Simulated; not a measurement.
# Sb_C (+1) in a 128-atom cell of C (Fd-3m), part 2 of 2

Wanted: the geometry of Sb_C at charge +1 in C (Fd-3m), and the states that it brings. We take a cell of 128 host atoms with 1 C taken out and 1 Sb put in.

Plane-wave PAW DFT, PBEsol; relaxation and single points of a defect supercell at fixed charge in a uniform background.

So far: The structure; Relaxation, PBEsol.

### 3. Single point on the relaxed structure

Level of this step: plane-wave PAW DFT, PBEsol; single point of a charged defect supercell on the structure relaxed with PBEsol; PAW set soft_1.

The relaxed structure is kept and the sampling changed to a 2×2×2 shifted mesh. This run also reports how far each state near the gap is spread.

The sampling is now a 2×2×2 shifted mesh.

Contents of qp1.point/input.yaml:

```yaml
crystal:
  checkpoint: "../qp1.relax.run"
  host: checkpoint
total_charge: 1
basis:
  ecutwfc: 420
  xc_grid: 2
hamiltonian:
  xc: pbesol
  pseudopotentials: { kind: paw, paw: { folder: soft_1 }, xc_functional: pbe }
kpoints:
  mp_grid: { grid: [2, 2, 2], shift: [0.5, 0.5, 0.5] }
scf:
  occupations: { method: fermi_dirac, width: 0.01 }
  max_iter: 60
output:
  forces: true
  eigenvalues: true
  charged_corrections:
    epsilon: 5.87
    static_epsilon: 5.87
    defect_position: [0.5, 0.5, 0.5]
  eigenstates: { localisation: true }
  populations: true
  band_densities: [{ bands: [v1, v1] }, { bands: [c1, c1] }]
  write_density: true
  write_potential: true
  volumetric_format: npy
checkpoint:
  read: "../qp1.relax.run"
  write: "../qp1.point.run"
  compress: false
  write_wavefunctions: false
  write_every: 100000
```

Launch:

```bash
$ dft run input.yaml --threads 4 --pin off --max-ram 7536MiB --backend cpu --events-out ev --progress --plain --runs-dir out
```

Numbers of over 12 decimals in the logs are rounded to 6 here.

Log:

```text
[...]
crystal.checkpoint: the structure is that of <dir>, a `relax` run, at its step 6: its result, under pbesol at a charge of 1 e; 128 atoms read, 0 with a starting moment; crystal.structure_sha256 for this input is
[...]
Crystal: 128 atoms, lattice volume = 718.100 Å³
Basis set: ecut = 420 eV, 14163 PW (Γ), exchange–correlation on 144×144×144 points (8 copies of the dense FFT grid, shifted against one another)
Bands: 389, of which v1, the nominal top of the filled ones, is band 261 counted from 1 (260 counted from 0)
Symmetry: 1 space group operations
[...]
k-points: 4 of 8 (time reversal used)
[...]
SCF iter   6: F=-37736.547558 eV  HF=-37736.547558 eV  |F-HF|=5.70e-9  |Δ(HF+E_count)|=   5.84e-9  Δρ=2.14e-6  dr2=2.08e-8  ethr=1.92e-11  ⟨swp⟩=14.8  Hψ=10130  notcnv=0
SCF 1 converged in 6 iterations: F = -37736.547558 eV  dr2 = 2.08e-8
[...]
SCF converged after 6 iterations
Free energy (F): -37736.547558 eV
[...]
Internal energy: -37736.547558 eV  (E = F + TS)
E sigma→0 (E₀):  -37736.547558 eV
Fermi energy:    15.949738 eV
[...]
--- Forces (eV/Å), atoms counted from 1 ---
  atom   1  C      0.03321224     0.03331070     0.03323309
  atom   2  C     -0.03551895    -0.03402052    -0.03499567
  [... 51 atoms left out ...]
  atom  54  C      0.10575642    -0.05564424    -0.05349506
  [... 6 atoms left out ...]
  atom  61  C     -0.01479902     0.07205609     0.07156431
  [... 16 atoms left out ...]
  atom  78  C     -0.06541475     0.09834985    -0.04918757
  [... 4 atoms left out ...]
  atom  83  C      0.01133418     0.01385558     0.03856573
  atom  84  C     -0.05670916    -0.04830578     0.10730780
  atom  85  Sb     0.02781757     0.01877776     0.01849307
  atom  86  C     -0.06777876    -0.06591755    -0.07484665
  [... 4 atoms left out ...]
  atom  91  C      0.07124465     0.07151774    -0.00835113
  [... 1 atom left out ...]
  atom  93  C      0.04557133    -0.04885509     0.04340692
  [... 21 atoms left out ...]
  atom 115  C      0.07395163     0.08086124    -0.00741431
  [... 13 atoms left out ...]
  max |Σ_I F_I| component: 3.98e-5 eV/Å
--- Charged-cell corrections in eV (Makov–Payne, q = +1.000 e, ε = 5.870) ---
[...]
E_corr1          = +0.395605  (monopole, q²α_M/2εL)
[...]
--- Band table (eV) ---
[...]
[... further k-points left out ...]
--- Löwdin populations: 128 sites ---
  site symbol       q [e]
     0      C      3.9822
     1      C      3.9826
  [... 51 atoms left out ...]
    53      C      4.2660
  [... 6 atoms left out ...]
    60      C      3.9927
  [... 16 atoms left out ...]
    77      C      4.2660
  [... 4 atoms left out ...]
    82      C      3.9926
    83      C      4.2660
    84     Sb     13.1650
    85      C      4.2633
  [... 4 atoms left out ...]
    90      C      3.9928
  [... 1 atom left out ...]
    92      C      3.9931
  [... 21 atoms left out ...]
   114      C      3.9928
  [... 13 atoms left out ...]
  spilling = 0.003281 (of n_electrons = 522.000000)
--- Band densities, each state counted as filled ---
  window                                       electrons  max residual (eV)  cut levels
  bands: [v1, v1]                               2.000000             3.1e-9           4
  bands: [c1, c1]                               2.000000             4.6e-4           0
```

Wall time 3.8 min (4 threads of AMD EPYC 7571, shared host); peak memory 4.9 GiB.

Reading the cycles: dr2 is the Hartree energy of the density residual (eV), the measure of convergence; HF is the Harris–Foulkes estimate of the energy, which meets the free energy F at convergence.

Under PBEsol at a 2×2×2 shifted mesh the largest force component on this structure is 0.11 eV/Å, so it isn't at rest in these settings.

From eigenstates.tsv, first k-point; energies on the run's zero. The participation number counts the atoms that a state is spread over, of 128; bands count from 0.

| spin | band | energy (eV) | occupation | participation | largest share on | share |
| --- | --- | --- | --- | --- | --- | --- |
| both | 255 | 12.702 | 2.00 | 59.3 | C86 | 0.08 |
| both | 256 | 12.926 | 2.00 | 57.1 | C84 | 0.08 |
| both | 257 | 12.927 | 2.00 | 57.1 | C78 | 0.07 |
| both | 258 | 13.321 | 2.00 | 98.1 | C86 | 0.04 |
| both | 259 | 13.814 | 2.00 | 109.4 | C54 | 0.03 |
| both | 260 | 13.815 | 2.00 | 109.4 | C78 | 0.03 |
| both | 261 | 18.238 | 0.00 | 75.9 | Sb85 | 0.06 |
| both | 262 | 18.312 | 0.00 | 97.5 | Sb85 | 0.03 |
| both | 263 | 18.313 | 0.00 | 97.7 | Sb85 | 0.03 |
| both | 264 | 18.432 | 0.00 | 117.7 | C93 | 0.02 |
| both | 265 | 18.433 | 0.00 | 117.7 | C87 | 0.02 |

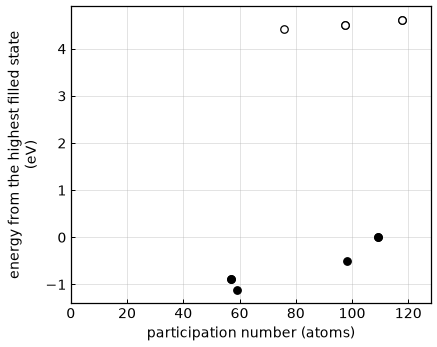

States next to the filling edge at the first k-point: energy against spread. Filled marks are occupied, open marks empty.

Under PBEsol at the first k-point of a 2×2×2 shifted mesh, the highest filled state is spread over 109 of 128 atoms, and the lowest empty one, 4.42 eV above it, is spread over 76 of 128 atoms.

Löwdin populations of the atoms near the centre, and their excess over far atoms of the same element, which can also hold differences between inequivalent host sites (the log counts sites from 0):

| atom | distance from the centre (Å) | electrons | excess |
| --- | --- | --- | --- |
| Sb85 | 0.01 | 13.165 | - |
| C84 | 1.86 | 4.266 | 0.283 |
| C54 | 1.86 | 4.266 | 0.283 |
| C78 | 1.87 | 4.266 | 0.283 |
| C86 | 1.87 | 4.263 | 0.281 |
| C91 | 2.59 | 3.993 | 0.010 |
| C115 | 2.59 | 3.993 | 0.010 |
| C83 | 2.59 | 3.993 | 0.010 |

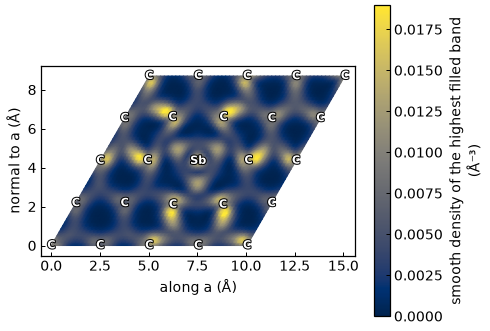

Smooth density of the highest filled band in the ac plane at fractional y = 0.500, through the centre, with atoms of C and Sb within 0.45 Å of it.

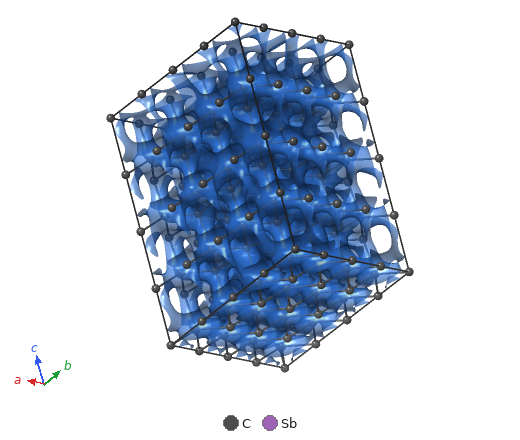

Surface of smooth density of the highest filled band = 0.004 Å⁻³, which holds about 70 % of the integral of its size. Bonds to atoms that aren't drawn are left out.

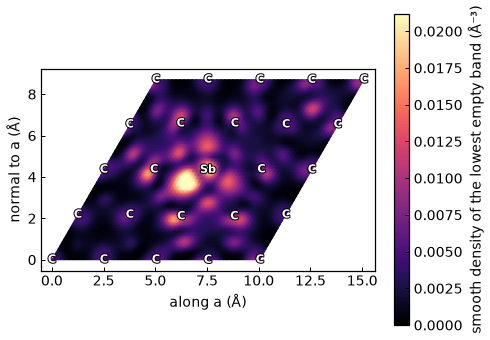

Smooth density of the lowest empty band in the ac plane at fractional y = 0.500, through the centre, with atoms of C and Sb within 0.45 Å of it.

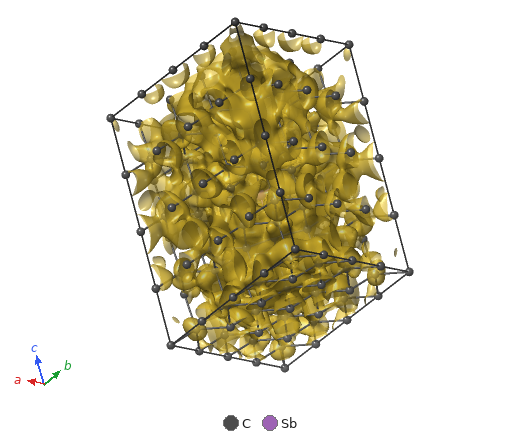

Surface of smooth density of the lowest empty band = 0.0025 Å⁻³, which holds about 70 % of the integral of its size. Bonds to atoms that aren't drawn are left out.

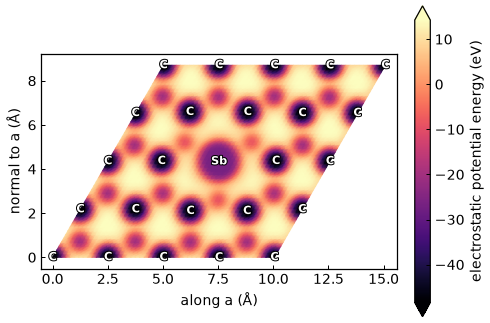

Electrostatic potential energy in the ac plane at fractional y = 0.500, through the centre, with atoms of C and Sb within 0.45 Å of it. With pseudopotentials it is smooth inside the atoms' cores, unlike the true potential.

From the caveats of place-levels on the PBEsol run of this state at a 2×2×2 shifted mesh, each cut to its opening words:

- charge +1: how wide its charge is, is not read beside other atoms or cores, and a band state would take no correction

### 4. What came out

```
charge                                                                 : +1
total moment                                                           : none, the run has no spin polarisation
energy gained in the first finished relaxation of this state as set up : 26.32 eV, from the randomly displaced start
largest displacement from the ideal sites                              : 0.33 Å
neighbours of Sb85                                                     : C 1.87, C 1.87, C 1.87, C 1.87, C 2.59, C 2.59, C 2.59, C 2.59, C 2.59, C 2.59, C 2.59, C 2.59, C 2.59, C 2.60 Å
move of Sb85 off its site                                              : 0.00 Å
highest filled state at the first k-point                              : spread over 109 of 128 atoms
lowest empty state at the first k-point                                : 4.42 eV above it, spread over 76 of 128 atoms
```

In words: At charge +1 the cell relaxes by 26.32 eV from its start (a figure that depends in part on that start) in its first finished relaxation; after the last one (PBEsol) atoms stand up to 0.33 Å from the ideal sites; at the first k-point the highest filled state is spread over 109 of 128 atoms and the lowest empty one lies 4.42 eV above it. place-levels (PBEsol) holds charge +1 at 0 μB, and puts (+1/0) at 3.82 eV above the valence top, with a gap of 4.02 eV. The energy fell by 26.318 eV from the randomly displaced start; against the sites as typed, C86 ends farthest off, by 0.33 Å, once the mean shift is taken out. Against a neutral run at the same places, place-levels reads the difference in charge as wide (2.58 Å where it is widest against the cell, wide from 1.42 Å); the carrier so read can be that of either run. Limits: PBEsol makes the gap too small and tends to spread out bound carriers; spin–orbit coupling, which can matter with heavy atoms, is left out; force components of up to 0.11 eV/Å remain in a run at the final settings.

[Logs are printed without paths, hosts, clocks, repeated set-up lines and the standing remarks that a program may print on its own settings, such as how far it seeks lower states.]

[Hosts, paths, dates, database ids (printed as entryN), source tags and the programs' standing remarks are cut or masked in the printed files.]

[A defect's name tells the site on which it was built; relaxed atoms can leave that site.]

[For some hosts the program warned that the k-mesh of the response run may be too coarse for force constants and the static dielectric constant; such warnings are not shown here.]
